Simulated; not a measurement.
# The interstitial Mg_i (void) in ZnS (F-43m) at charge +2, part 2 of 2

Wanted: the geometry of Mg_i (void) at charge +2 in ZnS (F-43m), and the states that it brings. We take a cell of 54 host atoms with 1 Mg put in.

Plane-wave PAW DFT, r2SCAN; relaxation and single points of a defect supercell at fixed charge in a uniform background.

So far: The structure; Relaxation, r2SCAN.

## (3) Single point on the relaxed structure

Level of this step: plane-wave PAW DFT, r2SCAN; single point of a charged defect supercell on the structure relaxed with r2SCAN; PAW set soft_1.

The relaxed structure is kept and the sampling changed to a 2×2×2 shifted mesh. This run also reports how far each state near the gap is spread.

The sampling is now a 2×2×2 shifted mesh.

qp2.point/input.yaml reads:

```yaml
crystal:
  checkpoint: "../qp2.relax.run"
  host: checkpoint
total_charge: 2
basis:
  ecutwfc: 500
  xc_grid: 2
hamiltonian:
  xc: r2scan
  pseudopotentials: { kind: paw, paw: { folder: soft_1 } }
kpoints:
  mp_grid: { grid: [2, 2, 2], shift: [0.5, 0.5, 0.5] }
scf:
  occupations: { method: fermi_dirac, width: 0.01 }
  max_iter: 60
output:
  forces: true
  eigenvalues: true
  charged_corrections:
    epsilon: 6.09
    static_epsilon: 9.21
    defect_position: [0.083333, 0.75, 0.75]
  eigenstates: { localisation: true }
  populations: true
checkpoint:
  read: "../qp2.relax.run"
  write: "../qp2.point.run"
  compress: false
  write_wavefunctions: false
  write_every: 100000
```

Started as:

```console
> dft run input.yaml --threads 4 --pin off --max-ram 15073MiB --backend cpu --events-out ev --progress --plain --runs-dir out
```

Numbers of over 12 decimals in the logs are rounded to 6 here.

The log of the run:

```text
[...]
crystal.checkpoint: the structure is that of <dir>, a `relax` run, at its step 6: its result, under r2scan at a charge of 2 e; 55 atoms read, 0 with a starting moment; crystal.structure_sha256 for this input is
[...]
Crystal: 55 atoms, lattice volume = 1057.178 Å³
Basis set: ecut = 500 eV, 26813 PW (Γ), exchange–correlation on 180×180×180 points (8 copies of the dense FFT grid, shifted against one another)
Bands: 302, of which v1, the nominal top of the filled ones, is band 247 counted from 1 (246 counted from 0)
Symmetry: 1 space group operations
[...]
k-points: 4 of 8 (time reversal used)
[...]
Stability of the state it starts from, as read at its close in the unpolarized treatment: not read negative (Ritz values of 1 − χ₀K, real part plus size of imaginary part, from 0.96 to 1.6, by its mixing steps under no symmetry)
[...]
SCF iter   8: F=-116243.417182 eV  HF=-116243.417182 eV  |F-HF|=2.53e-8  |Δ(HF+E_count)|=   8.48e-8  Δρ=1.98e-6  dr2=2.56e-8  dr2_τ=7.00e-10  ethr=2.02e-11  ⟨swp⟩=19.5  Hψ=8395  notcnv=0
SCF 1 converged in 8 iterations: F = -116243.417182 eV  dr2 = 2.56e-8
[...]
SCF converged after 8 iterations
Free energy (F): -116243.417182 eV
[...]
Internal energy: -116243.417182 eV  (E = F + TS)
E sigma→0 (E₀):  -116243.417182 eV
Fermi energy:    7.247463 eV
[...]
--- Forces (eV/Å), atoms counted from 1 ---
  atom   1  Zn     0.01941200     0.02463682     0.02535981
  atom   2  S     -0.02208931    -0.02969958    -0.03209457
  [... 2 atoms left out ...]
  atom   5  Zn     0.03379277     0.01164331     0.03420295
  [... 6 atoms left out ...]
  atom  12  S     -0.03366066     0.02313700    -0.02854549
  atom  13  Zn     0.03948841     0.03330998     0.01244474
  [... 2 atoms left out ...]
  atom  16  S     -0.03345255    -0.03339637     0.01849709
  atom  17  Zn     0.02184019     0.02043619     0.02264774
  [... 17 atoms left out ...]
  atom  35  Zn     0.01484808     0.03947017     0.03570316
  [... 12 atoms left out ...]
  atom  48  S     -0.03174285    -0.03218099    -0.08254236
  [... 3 atoms left out ...]
  atom  52  S     -0.03397738    -0.08151046    -0.03108654
  [... 1 atom left out ...]
  atom  54  S      0.02242592    -0.03233182    -0.03587836
  atom  55  Mg     0.00667180     0.00431149     0.00792900
  max |Σ_I F_I| component: 1.77e-3 eV/Å
--- Charged-cell corrections in eV (Makov–Payne, q = +2.000 e, ε = 6.090 of the electrons, 9.210 with the ions) ---
[...]
E_corr1          = +1.340772  (monopole, q²α_M/2εL)
  F Makov-Payne    = n/a  (the rows are of the electrons' constant alone; dft place-levels tells what screens the charge)
[...]
--- Band table (eV) ---
[...]
[... further k-points left out ...]
--- Löwdin populations: 55 sites ---
  site symbol       q [e]
     0     Zn     10.6701
     1      S      7.1117
  [... 2 atoms left out ...]
     4     Zn     10.6937
  [... 6 atoms left out ...]
    11      S      7.1343
    12     Zn     10.6938
  [... 2 atoms left out ...]
    15      S      7.1341
    16     Zn     10.6953
  [... 17 atoms left out ...]
    34     Zn     10.6938
  [... 12 atoms left out ...]
    47      S      7.1345
  [... 3 atoms left out ...]
    51      S      7.1346
  [... 1 atom left out ...]
    53      S      7.1344
    54     Mg      8.5611
  spilling = 0.010500 (of n_electrons = 494.000000)
```

Run time: 3.1 min. Hardware: 4 threads of Arm Neoverse V1, shared host; peak memory 7.1 GiB.

Under r2SCAN at a 2×2×2 shifted mesh the largest force component on this structure is 0.08 eV/Å.

States next to the filling edge at the first k-point, on the run's own zero (eigenstates.tsv). The participation number counts the atoms that a state is spread over, of 55; bands count from 0.

| spin | band | energy (eV) | occupation | participation | largest share on | share |
| --- | --- | --- | --- | --- | --- | --- |
| both | 241 | 5.120 | 2.00 | 33.9 | S4 | 0.04 |
| both | 242 | 5.220 | 2.00 | 33.7 | S20 | 0.07 |
| both | 243 | 5.276 | 2.00 | 39.6 | S38 | 0.05 |
| both | 244 | 5.276 | 2.00 | 39.6 | S22 | 0.05 |
| both | 245 | 5.705 | 2.00 | 36.4 | S20 | 0.06 |
| both | 246 | 5.705 | 2.00 | 36.4 | S20 | 0.06 |
| both | 247 | 8.783 | 0.00 | 49.1 | Mg55 | 0.03 |
| both | 248 | 9.425 | 0.00 | 30.7 | Zn35 | 0.07 |
| both | 249 | 9.590 | 0.00 | 23.7 | Mg55 | 0.10 |
| both | 250 | 9.699 | 0.00 | 38.5 | Zn27 | 0.04 |
| both | 251 | 9.813 | 0.00 | 28.8 | Zn13 | 0.09 |

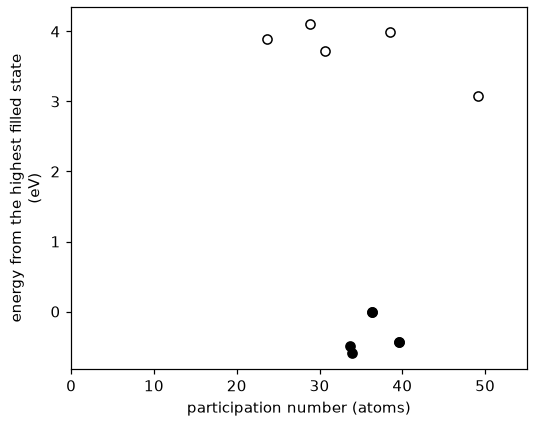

States next to the filling edge at the first k-point: energy against spread. Filled marks are occupied, open marks empty.

Under r2SCAN at the first k-point of a 2×2×2 shifted mesh, the highest filled state is spread over 36 of 55 atoms, and the lowest empty one, 3.08 eV above it, is spread over 49 of 55 atoms.

Löwdin populations of the atoms near the centre, and their excess over far atoms of the same element, which can also hold differences between inequivalent host sites (the log counts sites from 0):

| atom | distance from the centre (Å) | electrons | excess |
| --- | --- | --- | --- |
| Mg55 | 0.01 | 8.561 | - |
| Zn13 | 2.60 | 10.694 | 0.029 |
| Zn5 | 2.60 | 10.694 | 0.029 |
| Zn35 | 2.61 | 10.694 | 0.029 |
| Zn17 | 2.62 | 10.695 | 0.030 |
| S54 | 2.63 | 7.134 | 0.025 |
| S48 | 2.63 | 7.135 | 0.025 |
| S52 | 2.64 | 7.135 | 0.025 |

From the caveats of place-levels on the r2SCAN run of this state at a 2×2×2 shifted mesh, each cut to its opening words:

- charge +2: it parts from the run at its places by a charge that spreads by about 2.8 Å along one vector (1.6 Å or more is wide), by its potential at epsilon 6.09, taken [...]
- charge +2: its alignment with the host at atomic sites is doubtful: the mean over the far sites moves by -0.0774 eV from their farther parts to their nearer, more than [...]

## (4) Outcome

* charge: +2
* total moment: none, the run has no spin polarisation
* energy gained in the first finished relaxation of this state as set up: 2.62 eV, from the start as set up
* largest displacement from the places given at the start: 0.28 Å
* neighbours of Mg55: Zn 2.60, Zn 2.61, Zn 2.61, Zn 2.61, S 2.63, S 2.63, S 2.63, S 2.64, S 2.64, S 2.64 Å
* highest filled state at the first k-point: spread over 36 of 55 atoms
* lowest empty state at the first k-point: 3.08 eV above it, spread over 49 of 55 atoms

In words: At charge +2 the cell relaxes by 2.62 eV from its start (a figure that depends in part on that start) in its first finished relaxation; after the last one (r2SCAN) atoms stand up to 0.28 Å from the places given at the start; at the first k-point the highest filled state is spread over 36 of 55 atoms and the lowest empty one lies 3.08 eV above it. place-levels (r2SCAN) holds charge +2 at 0 μB, and puts (+2/+1) at 2.70 eV (with band filling) above the valence top, with a gap of 2.70 eV. The energy fell by 2.623 eV from the randomly displaced start; against the sites as typed, Zn17 ends farthest off, by 0.28 Å, once the mean shift is taken out. Against a neutral run at the same places, place-levels reads the difference in charge as wide (2.76 Å where it is widest against the cell, wide from 1.62 Å); the carrier so read can be that of either run. Limits: r2SCAN makes the gap too small and tends to spread out bound carriers.

[Logs are printed without paths, hosts, clocks, repeated set-up lines and the standing remarks that a program may print on its own settings, such as how far it seeks lower states.]

[Hosts, paths, dates, database ids (printed as entryN), source tags and the programs' standing remarks are cut or masked in the printed files.]

[A defect's name tells the site on which it was built; relaxed atoms can leave that site.]

[For some hosts the program warned that the k-mesh of the response run may be too coarse for force constants and the static dielectric constant; such warnings are not shown here.]
